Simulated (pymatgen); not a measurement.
# Diffraction lines of YFe₂

YFe₂ (space group Fd3̄m, No. 227), a = 7.349 Å (computed by DFT). This is a computed pattern, not a measured one: kinematic neutron intensities for neutrons of 2.52 Å from 0° to 80°, with B factors of 1.1 to 1.3 Å², nuclear scattering alone. Lines under 2 % of the strongest are left out.

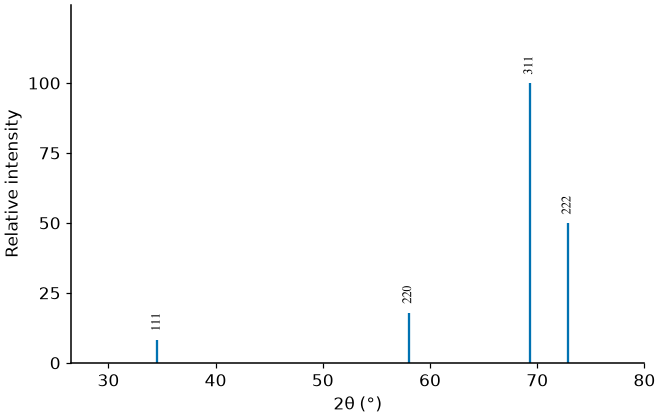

(311) dominates at 2θ = 69.31° (d = 2.216 Å). The next strongest, (222) at 72.87°, reaches 50 % of it. In a cubic cell a = d√(h² + k² + l²); (222) at 72.87° has d = 2.1215 Å and so gives a = 2.1215 × √12 = 7.349 Å. (311) gathers 24 equivalent planes, which helps it to its height in a powder.

| 2θ (°) | d (Å) | hkl | planes | relative intensity |
| --- | --- | --- | --- | --- |
| 34.55 | 4.243 | 111 | 8 | 8 |
| 58.02 | 2.598 | 220 | 12 | 18 |
| 69.31 | 2.216 | 311 | 24 | 100 |
| 72.87 | 2.122 | 222 | 8 | 50 |

Run time: 1.9 s on 1 thread of Arm Neoverse V1, shared host (pymatgen, neutron powder pattern, YFe2).
